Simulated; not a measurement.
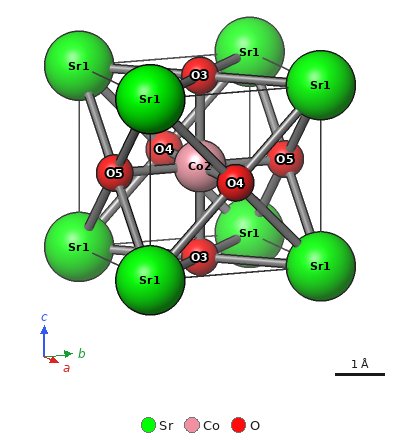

Fig. 1: The structure (ball-and-stick view of the cell of the calculation, seen slightly off an axis; atoms are numbered from 1 in the order of the input).

## Run report: SrCoO₃, single-point calculation

- system: SrCoO₃ (Pm-3m, 5 atoms in the cell)
- method: DFT PBE, scalar-relativistic, plane waves, PAW, spin-polarised

The structure derives from an entry of the Crystallography Open Database. Figures and captions count atoms from 1; the log counts them from 0 in places.

Output:
```
Engine: dft, x86_64-unknown-linux-gnu
Pseudopotentials: kind: paw
Pseudopotential: Sr, paw, valence charge 10, recommended cutoff 420 eV (normal), Sr.paw
Pseudopotential: Co, paw, valence charge 17, recommended cutoff 420 eV (normal), Co.paw
Pseudopotential: O, paw, valence charge 6, recommended cutoff 420 eV (normal), O.paw
Functional definition: PBE
  parameter kappa = 0.804
  parameter beta = 0.06672455060314922
  exchange = pbe_x(kappa = kappa, mu = beta*pi^2/3)
  correlation = pbe_c(beta = beta)
Crystal: 5 atoms, lattice volume = 55.119 Å³
Basis set: ecut = 420 eV, 1045 PW (Γ), exchange–correlation on 54×54×54 points (8 copies of the dense FFT grid, shifted against one another)
Bands: 29, of which v1, the nominal top of the filled ones, is band 23 counted from 1 (22 counted from 0)
Symmetry: 48 space group operations
Space group: Pm-3m (ITA 221), of the structure as read, at distance tolerance 3.8e-5 Å
Magnetic group: BNS 221.92 (UNI 1594), of the structure as read, at distance tolerance 3.8e-5 Å
k-points: 35 of 512
Non-local potential: Sr, projectors of the file, l = 0: 3, l = 1: 2, l = 2: 2
Non-local potential: Co, projectors of the file, l = 0: 3, l = 1: 2, l = 2: 3, l = 3: 1
Non-local potential: O, projectors of the file, l = 0: 2, l = 1: 2, l = 2: 1
PAW form: soft (Blöchl's): semilocal exchange-correlation on the pseudo side does not see the compensation charge
PAW one-centre angular grid: Sr, 110 points (default); XC on 64 Gauss nodes
PAW one-centre angular grid: Co, 590 points (default); XC on 64 Gauss nodes
PAW one-centre angular grid: O, 110 points (default); XC on 64 Gauss nodes
Initial density: superposition of atomic densities (chi_scale 0.1, normalization cell, long waves kept (reshape's long-wave potential 0.00 eV rms))
Starting moments: Σ|m| = 2.08 μB on 1 of 5 sites
Initial wavefunctions: pseudopotential atomic-orbital guess
Functional: x = pbe(κ = 0.804, μ = 0.2195149727645171), c = pbe(β = 0.06672455060314922)
SCF iter   1: F=—  HF=-10374.067841 eV  |F-HF|=—  |Δ(HF+E_count)|=         —  Δρ=4.85e-2 (↑4.29e-2 ↓4.85e-2)  dr2=1.99e0  dr2_m=5.08e-1  M=2.641 μB ∫|m|=2.660 μB  β_m=0.30  ethr=3.10e-3  ⟨swp⟩=7.6  Hψ=9999  notcnv=0
Mixer restart at iter 1: flushing history
preconditioner: auto → Resta (q_TF=auto, 2.638 Å⁻¹)  ε∞=6.5  [insulator: Δε(μ)=0.091 eV  Ē_g=12.589 eV  σ=0.050 eV  W_gap=0.53  n_scr=18 (ndim 8)  ℏωp=29.6 eV  f_vac=0.000  D(μ)=1.25/eV (n_scr^D=6)  ε∞_Penn≈6.5]
spin=Collinear: Resta preconditioning applied to the charge; magnetization (m = ρ↑ − ρ↓) channel mixes plain (no charge-response kernel on spin).
SCF iter   2: F=—  HF=-10373.764604 eV  |F-HF|=—  |Δ(HF+E_count)|=   3.03e-1  Δρ=3.16e-2 (↑3.07e-2 ↓3.16e-2)  dr2=1.03e0  dr2_m=2.31e-1  M=2.641 μB ∫|m|=2.659 μB  β_m=0.62  ethr=3.10e-3  ⟨swp⟩=2.2  Hψ=2934  notcnv=0  defer=108
preconditioner: auto → Kerker (q_TF=auto, 2.638 Å⁻¹)  [metal: Δε(μ)=0.030 eV  Ē_g=12.717 eV  σ=0.050 eV  W_gap=0.33  n_scr=18 (ndim 8)  ℏωp=29.6 eV  f_vac=0.000  D(μ)=1.15/eV (n_scr^D=6)]
spin=Collinear: Kerker preconditioning applied to the charge; magnetization (m = ρ↑ − ρ↓) channel mixes plain (no charge-response kernel on spin).
SCF iter   3: F=—  HF=-10373.706436 eV  |F-HF|=—  |Δ(HF+E_count)|=   5.82e-2  Δρ=9.10e-3 (↑6.40e-3 ↓9.10e-3)  dr2=5.61e-2  dr2_m=1.92e-2  M=2.641 μB ∫|m|=2.671 μB  β_m=0.79  ethr=2.28e-3  ⟨swp⟩=3.0  Hψ=3856  notcnv=0  defer=108
SCF iter   4: F=—  HF=-10373.743472 eV  |F-HF|=—  |Δ(HF+E_count)|=         —  Δρ=6.93e-3 (↑3.91e-3 ↓6.93e-3)  dr2=2.50e-2  dr2_m=1.03e-2  M=2.641 μB ∫|m|=2.671 μB  β_m=0.79  ethr=1.25e-4  ⟨swp⟩=2.6  Hψ=3974  notcnv=0  defer=112
Mixer restart at iter 4: flushing history
SCF iter   5: F=—  HF=-10373.747249 eV  |F-HF|=—  |Δ(HF+E_count)|=   3.78e-3  Δρ=3.35e-3 (↑3.35e-3 ↓1.68e-3)  dr2=5.33e-3  dr2_m=8.39e-4  M=2.641 μB ∫|m|=2.674 μB  β_m=0.87  ethr=5.56e-5  ⟨swp⟩=2.1  Hψ=3377  notcnv=0  defer=112
SCF iter   6: F=—  HF=-10373.748614 eV  |F-HF|=—  |Δ(HF+E_count)|=   1.36e-3  Δρ=2.47e-3 (↑1.54e-3 ↓2.47e-3)  dr2=5.92e-3  dr2_m=1.83e-4  M=2.641 μB ∫|m|=2.675 μB  β_m=0.75  ethr=1.18e-5  ⟨swp⟩=2.0  Hψ=3899  notcnv=0  defer=112
SCF iter   7: F=—  HF=-10373.747418 eV  |F-HF|=—  |Δ(HF+E_count)|=   1.20e-3  Δρ=1.24e-3 (↑5.07e-4 ↓1.24e-3)  dr2=9.60e-4  dr2_m=8.55e-5  M=2.641 μB ∫|m|=2.676 μB  β_m=0.88  ethr=1.18e-5  ⟨swp⟩=2.0  Hψ=3847  notcnv=0  defer=112
SCF iter   8: F=—  HF=-10373.747666 eV  |F-HF|=—  |Δ(HF+E_count)|=   2.48e-4  Δρ=2.00e-4 (↑2.00e-4 ↓1.97e-4)  dr2=5.35e-5  dr2_m=2.73e-8  M=2.641 μB ∫|m|=2.676 μB  β_m=0.81  ethr=2.13e-6  ⟨swp⟩=2.4  Hψ=3355  notcnv=0  defer=112
SCF iter   9: F=—  HF=-10373.747855 eV  |F-HF|=—  |Δ(HF+E_count)|=   1.89e-4  Δρ=2.02e-4 (↑7.74e-5 ↓2.02e-4)  dr2=2.42e-5  dr2_m=2.80e-6  M=2.641 μB ∫|m|=2.676 μB  β_m=0.90  ethr=1.19e-7  ⟨swp⟩=2.0  Hψ=3599  notcnv=0  defer=112
SCF iter  10: F=—  HF=-10373.747863 eV  |F-HF|=—  |Δ(HF+E_count)|=   8.34e-6  Δρ=7.49e-5 (↑3.21e-5 ↓7.49e-5)  dr2=4.02e-6  dr2_m=2.99e-7  M=2.641 μB ∫|m|=2.676 μB  β_m=0.95  ethr=5.37e-8  ⟨swp⟩=2.0  Hψ=2635  notcnv=0  defer=112
SCF iter  11: F=—  HF=-10373.747864 eV  |F-HF|=—  |Δ(HF+E_count)|=   1.06e-6  Δρ=9.34e-6 (↑5.14e-6 ↓9.34e-6)  dr2=8.46e-8  dr2_m=4.30e-9  M=2.641 μB ∫|m|=2.676 μB  β_m=0.98  ethr=8.93e-9  ⟨swp⟩=2.1  Hψ=3391  notcnv=0  defer=112
SCF iter  12: F=-10373.747864 eV  HF=-10373.747864 eV  |F-HF|=4.61e-8  |Δ(HF+E_count)|=   6.76e-8  Δρ=8.60e-6 (↑3.05e-6 ↓8.60e-6)  dr2=5.59e-8  dr2_m=4.12e-9  M=2.641 μB ∫|m|=2.676 μB  ethr=1.88e-10  ⟨swp⟩=9.2  Hψ=9132  notcnv=0
SCF 1 converged in 12 iterations: F = -10373.747864 eV  dr2 = 5.59e-8
  greatest PAW one-centre occupation: 1.001 electrons in one spin orbital (limit 2), on the Co atom at site 1 (counted from 0), in its partial waves of l = 0
```

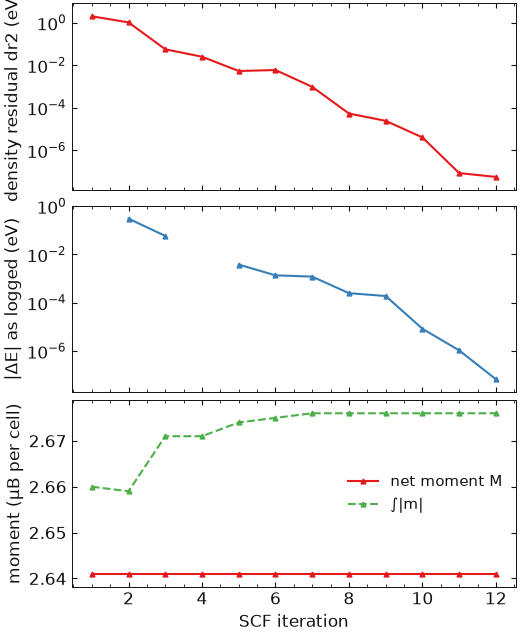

Fig. 2: Convergence of the self-consistent field: density residual dr2, size of the energy change and magnetic moment against the SCF iteration. The residual falls almost steadily, with no more than small rises. The net moment stays at 2.6 μB per cell.

```
SCF converged after 12 iterations
Magnetization: 2.6406 μB (23.8203 up, 21.1797 down)
Absolute magnetization: 2.6768 μB (∫|ρ↑−ρ↓|, with the PAW one-centre terms)
Spin contamination: 0.0324 ħ² per cell (⟨S²⟩ above its minimum at these occupations)
Per-site moments (μB) at R_I (Å): [(0.010194858971195559, 1.110047737600537), (1.8784281077968517, 0.784922282698125), (0.18254635997678806, 0.784922282698125), (0.1825463599767887, 0.784922282698125), (0.1825463599767877, 0.784922282698125)]
Free energy (F): -10373.747864 eV
Harris-Foulkes:  -10373.747864 eV  (|F-HF|=4.61e-8)
Internal energy: -10373.746487 eV  (E = F + TS)
E sigma→0 (E₀):  -10373.747175 eV
Entropy (-TS):   -0.001378 eV (-0.276 meV/atom)
Fermi energy:    10.905897 eV
--- Per-component energies (eV) ---
  E_band       = -389.686248
  E_kinetic    = 1219.176996
  E_local      = -5323.385722  (includes V_loc(G=0)·N_el)
  E_nonlocal   = 793.934330
  E_hartree    = 2095.095931
  E_xc         = -554.356999
  E_vxc        = -650.690035  (∫ρ·V_xc dr)
  E_paw        = -4674.752188  (= ΣΔE_a)
  E_vpaw       = -618.904751  (= ΣTr[D̂ρ^β])
  E_aug_tail   = 0.007351  (compensation charges beyond the density's cutoff)
  E_ewald      = -3929.466185
  E_smearing   = -0.001378  (= −TS)
  E_closure    = 0.000000  (closes the sum)
  Σ components = -10373.747864   (vs F -10373.747864, Δ=0.00e0)
--- Forces (eV/Å), atoms counted from 1 ---
  atom   1  Sr    -0.00000000     0.00000000    -0.00000000
  atom   2  Co     0.00000000    -0.00000000     0.00000000
  atom   3  O      0.00000000    -0.00000000     0.00000000
  atom   4  O      0.00000000    -0.00000000     0.00000000
  atom   5  O      0.00000000    -0.00000000     0.00000000
  max |Σ_I F_I| component: 2.11e-28 eV/Å
--- Stress (GPa, compression-positive) ---
        3.321536      -0.000000       0.000000
        0.000000       3.321536       0.000000
        0.000000       0.000000       3.321536
  P = ⅓ Tr σ = 3.3215 GPa (33.215 kbar)
--- Band table (eV; the first three rows and the last of 70) ---
  k-point 0 ↑: bands = ["-86.7745", "-49.9697", "-49.9697", "-49.9697", "-21.7872", "-7.8779", "-6.2737", "-6.2737", "-3.8080", "-3.8080", "-3.8080", "6.3362", "6.3362", "6.3362", "7.4293", "7.4293", "7.4293", "8.5708", "8.5708", "9.0446", "9.0446", "9.0446", "9.8227", "9.8227", "9.8227", "16.2463", "16.2463", "17.4212", "18.9648"]
  k-point 1 ↑: bands = ["-86.7745", "-49.9699", "-49.9697", "-49.9697", "-21.7820", "-7.8687", "-6.3427", "-6.2670", "-3.7962", "-3.7962", "-3.7053", "5.9279", "6.3218", "6.3218", "7.2857", "7.2857", "7.4327", "8.5107", "8.5700", "8.9068", "9.1311", "9.1311", "9.8264", "9.8264", "10.0706", "16.5210", "16.5308", "17.7921", "18.9924"]
  k-point 2 ↑: bands = ["-86.7745", "-49.9702", "-49.9697", "-49.9697", "-21.7695", "-7.8628", "-6.4616", "-6.2508", "-3.7674", "-3.7674", "-3.4881", "5.1839", "6.2989", "6.2989", "6.9760", "6.9760", "7.4410", "8.1979", "8.5500", "8.6233", "9.2504", "9.2504", "9.8850", "9.8850", "10.6232", "17.2153", "17.2520", "18.7797", "19.0618"]
  k-point 34 ↓: bands = ["-84.3528", "-47.6118", "-47.6118", "-47.6118", "-21.6857", "-6.1701", "-6.1701", "-6.1701", "-4.1249", "-4.1249", "-4.1249", "3.9168", "5.6000", "5.6000", "6.5558", "6.5558", "6.5558", "10.6843", "10.6843", "10.6843", "11.4781", "11.4781", "11.4781", "14.7815", "14.7815", "17.9895", "17.9895", "17.9895", "20.9258"]
--- Löwdin populations: 5 sites ---
  site symbol       q [e]    m [muB]
     0     Sr      8.2873     0.0100
     1     Co     15.6983     1.8486
     2      O      6.8868     0.2572
     3      O      6.8868     0.2572
     4      O      6.8868     0.2572
  spilling = 0.007863 (of n_electrons = 45.000000)
```

File populations.tsv:
```
# site	symbol	l	j	q_up	q_dn
# orbitals = lowdin
# n_electrons = 45.000000
# spilling = 0.007863
0	Sr	0_4S	-	0.982126	0.981880
0	Sr	0_5S	-	0.175485	0.169321
0	Sr	1_4P	-	2.991035	2.987467
1	Co	0_3S	-	0.991405	0.991610
1	Co	0_4S	-	0.246101	0.238914
1	Co	1_3P	-	2.997843	2.997606
1	Co	2_3D	-	4.538107	2.696737
2	O	0_2S	-	0.934041	0.914381
2	O	1_2P	-	2.637976	2.400447
3	O	0_2S	-	0.934041	0.914381
3	O	1_2P	-	2.637976	2.400447
4	O	0_2S	-	0.934041	0.914381
4	O	1_2P	-	2.637976	2.400447
```

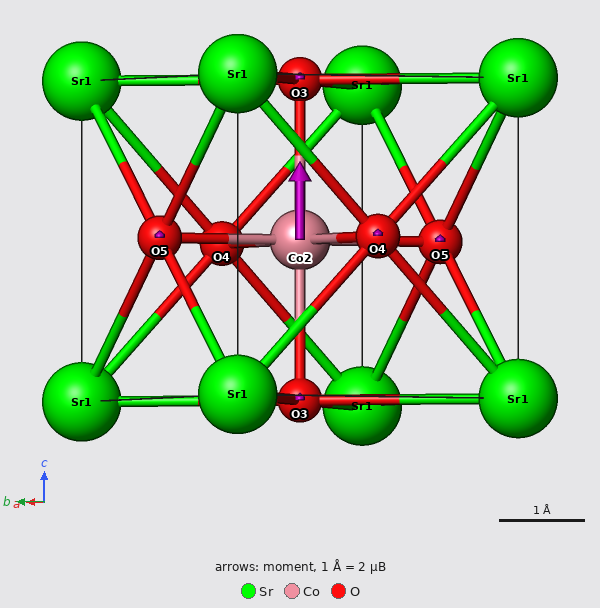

Fig. 3: Magnetic moments of the sites as pink arrows (ball-and-stick view of the cell of the calculation, seen at an oblique angle; atoms are numbered from 1 in the order of the input); small moments hardly show. The run is collinear, so the axis drawn is arbitrary. Site moments: Co2 (1.88 μB); all 3 O atoms (0.18 μB). They are counted near the atoms and needn't add up to the moment of the cell.

This output came from the following input.

The input:
```yaml
crystal:
  lattice:
    - [3.8056837949, 0.0, 0.0]
    - [0.0, 3.8056837949, 0.0]
    - [0.0, 0.0, 3.8056837949]
  atoms:
    - { symbol: Sr, position: [0.0, 0.0, 0.0] }
    - { symbol: Co, position: [0.5, 0.5, 0.5], spin: 2.08 }
    - { symbol: O, position: [0.5, 0.5, 0.0] }
    - { symbol: O, position: [0.0, 0.5, 0.5] }
    - { symbol: O, position: [0.5, 0.0, 0.5] }
basis:
  ecutwfc: 420
  ecutrho_ratio: 4
kpoints:
  mp_grid: { grid: [8, 8, 8] }
hamiltonian:
  xc: pbe
scf:
  occupations: { method: gaussian, width: 0.05 }
output:
  forces: true
  stress: true
  eigenvalues: true
  populations: true
magnetization:
  spin_polarized: true
```

Launch command:
```bash
dft run input.yaml --threads 2 --pin off --max-ram 5120MiB --backend cpu --events-out ev --progress --plain --runs-dir out
```

Key numbers:

- outcome: converged
- space group (tolerance 0.01 Å): Pm-3m (221)
- electrons treated: 45
- free energy: −10373.7479 eV
- Fermi energy: 10.906 eV
- gap on the k-point mesh: none (metallic)
- net moment of the cell: 2.64 μB
- integrated absolute moment: 2.68 μB
- pressure: 3.32 GPa
- largest force (length of the vector): under 0.001 eV/Å
- hardware: 2 threads of Intel Xeon @ 2.50GHz (Skylake/Cascade Lake), 189 GiB of memory available, shared host
- wall time: 13 s (CPU time 23 s)
- peak memory: 0.44 GiB
